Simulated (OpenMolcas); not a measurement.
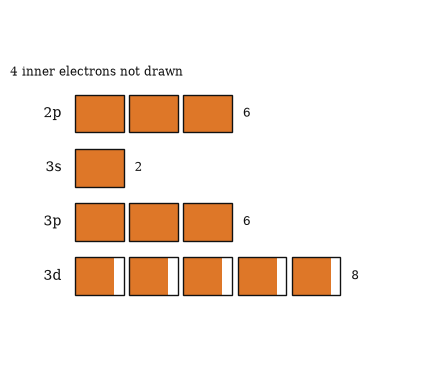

**Figure 1.** The outer shells of the leading configuration of the lowest level: a box for each of the 2l + 1 orbitals, shaded by the share of the shell that is filled, with the electron count at the right.

Multiconfigurational calculation, with input and output: Ni²⁺

Ni²⁺, among 6 point charges of −2.2 e at 2.13 Å, octahedron (Oh), whose field is part of the energies. Computed at this level: state-averaged SS-CASPT2, IPEA shift 0.25, imaginary shift 0.1 hartree, closed shells 3s 3p correlated, active space 8 electrons in the shell 3d, basis ANO-RCC-VDZP, DKH2 scalar Hamiltonian, spin-orbit coupling by RASSI with atomic mean-field integrals (OpenMolcas).

### Input
```
&GATEWAY
Coord
1

Ni 0.0 0.0 0.0
Basis=ANO-RCC-VDZP
Group=XYZ
NoMove
AngMom=0.0 0.0 0.0
AMFI
XField
3 Angstrom 0
2.130000 0.000000 0.000000 -2.200000
0.000000 2.130000 0.000000 -2.200000
0.000000 0.000000 2.130000 -2.200000
&SEWARD
&RASSCF
FileOrb=start.orb
Symmetry=1
Spin=3
nActEl=8 0 0
Inactive=3 6
Ras2=5 0
CIRoot=10 10 1
SDav=10
CIMx=300
Iter=120 100
PrWF=0.3
OrbListing=Nothing
MaxOrb=0
>>> COPY $Project.JobIph JOB001
&RASSCF
FileOrb=start.orb
Symmetry=1
Spin=1
nActEl=8 0 0
Inactive=3 6
Ras2=5 0
CIRoot=15 15 1
SDav=15
CIMx=300
Iter=120 100
PrWF=0.3
OrbListing=Nothing
MaxOrb=0
>>> COPY $Project.JobIph JOB002
&RASSI
NrOfJobIphs=2 10 15
1 2 3 4 5 6 7 8 9 10
1 2 3 4 5 6 7 8 9 10 11 12 13 14 15
IphNames
JOB001
JOB002
EJob
SpinOrbit
DIPRint=1.0
SOCoupling=1000.0
Subsets=2
Property=9
'ANGMOM' 1 'ANGMOM' 2 'ANGMOM' 3 'MLTPL  1' 1 'MLTPL  1' 2 'MLTPL  1' 3
'AMFI' 1 'AMFI' 2 'AMFI' 3
SOProperty=3
'ANGMOM' 1 'ANGMOM' 2 'ANGMOM' 3
>>> COPY JOB001 $Project.JobIph
&CASPT2
Multistate=10 1 2 3 4 5 6 7 8 9 10
NoMult
Frozen=2 3
IPEA=0.25
Imaginary=0.1
MaxIter=60
WThr=0.0 0.3 0.05
PrWF=0.5
NoMix
>>> COPY JOB002 $Project.JobIph
&CASPT2
Multistate=15 1 2 3 4 5 6 7 8 9 10 11 12 13 14 15
NoMult
Frozen=2 3
IPEA=0.25
Imaginary=0.1
MaxIter=60
WThr=0.0 0.3 0.05
PrWF=0.5
NoMix
```

The file start.orb holds starting orbitals from an earlier step. A driver script formed the levels outside the program, from RASSI's spin-orbit matrix and the CASPT2 energies (for multi-state variants, the effective Hamiltonian), averaged over the components of each term or state. The log and the time are those of the CASPT2 step.

Hardware: 1 thread of Arm Neoverse V1, 24 GiB of memory available, shared host.

Run as:
```bash
OMP_NUM_THREADS=1 MOLCAS_MEM=1689 MOLCAS_PROJECT=a pymolcas a.inp > a.log  # once for each step of the input, in one work folder
```

### The program's output (extracts)
```
--- CASPT2 ---
Orbital specifications:
      -----------------------

      Symmetry species                           1   2
                                                ag  au
      Frozen orbitals                            2   3
      Inactive orbitals                          1   3
      Active orbitals                            5   0
      Secondary orbitals                         7  13
      Deleted orbitals                           0   0
      Number of basis functions                 15  19
Type of calculation                        SS-CASPT2
      Fock operator                              state-specific
      IPEA shift                                 0.25
      Real shift                                 0.00
      Imaginary shift                            0.10
      The input orbitals will be transformed to quasi-canonical
Reference energy:       -1524.7656203398
      E2 (Non-variational):      -0.4670462757
      Shift correction:          -0.0001321393
      E2 (Variational):          -0.4671784150
      Total energy:           -1525.2327987548
      Residual norm:              0.0000008586
      Reference weight:           0.93414
      Contributions to the CASPT2 correlation energy
      Active & Virtual Only:         -0.2331475235
      One Inactive Excited:          -0.1796650432
      Two Inactive Excited:          -0.0542337090
Reference energy:       -1524.7485288731
      E2 (Non-variational):      -0.4643333769
      Shift correction:          -0.0001316880
      E2 (Variational):          -0.4644650649
      Total energy:           -1525.2129939380
      Residual norm:              0.0000003884
      Reference weight:           0.93473
      Contributions to the CASPT2 correlation energy
      Active & Virtual Only:         -0.2310579218
      One Inactive Excited:          -0.1790748986
      Two Inactive Excited:          -0.0542005565
::    CASPT2 Root  1     Total energy:  -1525.23279875
::    CASPT2 Root  2     Total energy:  -1525.21299394
::    CASPT2 Root  3     Total energy:  -1525.21316512
::    CASPT2 Root  4     Total energy:  -1525.21277953
::    CASPT2 Root  5     Total energy:  -1525.19742569
::    CASPT2 Root  6     Total energy:  -1525.19832941
::    CASPT2 Root  7     Total energy:  -1525.19763017
::    CASPT2 Root  8     Total energy:  -1525.13420880
::    CASPT2 Root  9     Total energy:  -1525.13425006
::    CASPT2 Root 10     Total energy:  -1525.13533114
--- CASPT2 ---
Orbital specifications:
      -----------------------

      Symmetry species                           1   2
                                                ag  au
      Frozen orbitals                            2   3
      Inactive orbitals                          1   3
      Active orbitals                            5   0
      Secondary orbitals                         7  13
      Deleted orbitals                           0   0
      Number of basis functions                 15  19
Type of calculation                        SS-CASPT2
      Fock operator                              state-specific
      IPEA shift                                 0.25
      Real shift                                 0.00
      Imaginary shift                            0.10
      The input orbitals will be transformed to quasi-canonical
Reference energy:       -1524.6823111715
      E2 (Non-variational):      -0.4809283598
      Shift correction:          -0.0001480527
      E2 (Variational):          -0.4810764124
      Total energy:           -1525.1633875840
      Residual norm:              0.0000009246
      Reference weight:           0.93137
      Contributions to the CASPT2 correlation energy
      Active & Virtual Only:         -0.2389345824
      One Inactive Excited:          -0.1810785491
      Two Inactive Excited:          -0.0609152282
Reference energy:       -1524.6823111715
      E2 (Non-variational):      -0.4808710392
      Shift correction:          -0.0001476864
      E2 (Variational):          -0.4810187257
      Total energy:           -1525.1633298972
      Residual norm:              0.0000000510
      Reference weight:           0.93138
      Contributions to the CASPT2 correlation energy
      Active & Virtual Only:         -0.2388958856
      One Inactive Excited:          -0.1810599151
      Two Inactive Excited:          -0.0609152386
::    CASPT2 Root  1     Total energy:  -1525.16338758
::    CASPT2 Root  2     Total energy:  -1525.16332990
::    CASPT2 Root  3     Total energy:  -1525.15005904
::    CASPT2 Root  4     Total energy:  -1525.15106493
::    CASPT2 Root  5     Total energy:  -1525.15109194
::    CASPT2 Root  6     Total energy:  -1525.11724334
::    CASPT2 Root  7     Total energy:  -1525.10775128
::    CASPT2 Root  8     Total energy:  -1525.10775992
::    CASPT2 Root  9     Total energy:  -1525.10770681
::    CASPT2 Root 10     Total energy:  -1525.10100888
::    CASPT2 Root 11     Total energy:  -1525.10113285
::    CASPT2 Root 12     Total energy:  -1525.09901308
::    CASPT2 Root 13     Total energy:  -1525.09869510
::    CASPT2 Root 14     Total energy:  -1525.09868476
::    CASPT2 Root 15     Total energy:  -1524.97273379
```

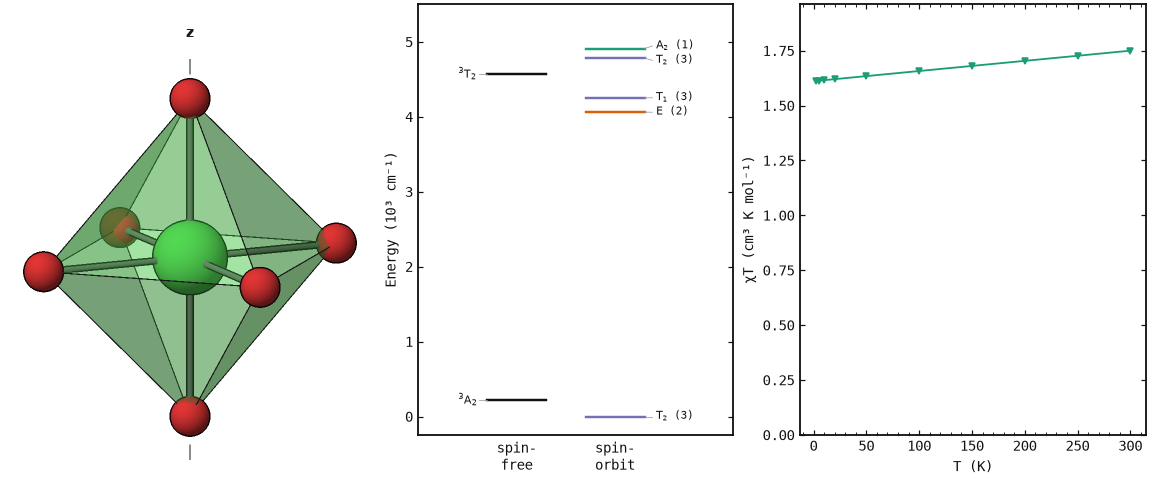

**Figure 2.** Ni²⁺ (3d⁸) among 6 point charges of −2.2 e at 2.13 Å, arranged as: octahedron (Oh), with its levels and susceptibility. Labels give the representation in O, Td, D4 or D3 as the site allows (double group for half-integer spin) where it could be assigned and, in brackets, the degeneracy; spin-free states, where drawn, share the zero of the spin-orbit levels. Powder susceptibility by Van Vleck's formula. The ground level is T₂, 3-fold degenerate, 100 % from states of spin multiplicity 3. The next level lies at 4,060 cm⁻¹ (E). The lowest spin-free state is ³A₂, from the free-ion F term; of the same spin there follows at 4,350 cm⁻¹ (³T₂) above it. χT is 1.61 cm³ K mol⁻¹ at 2 K and 1.75 at 300 K, an effective moment of 3.74 μB.

### Results in brief

- outcome: converged; degenerate states are split by up to 246 cm⁻¹
- energy of the lowest spin-free term: −1525.23280 hartree
- energy of the lowest spin-orbit level: −1525.23382 hartree
- CASPT2 correlation energy: −0.4672 hartree
- largest spread among components of a term: 246.3 cm⁻¹
- lowest reference weight: 0.926
- wall time: 1.8 s

### Remarks

The components of ³T1, which symmetry makes degenerate, are split by 246 cm⁻¹ in CASPT2, and those of 4 more by over 50 cm⁻¹. This is an artefact; the levels of such states rest on averages and are uncertain by about as much. To bear in mind: point charges lack covalency, field too small at true ligand charges.
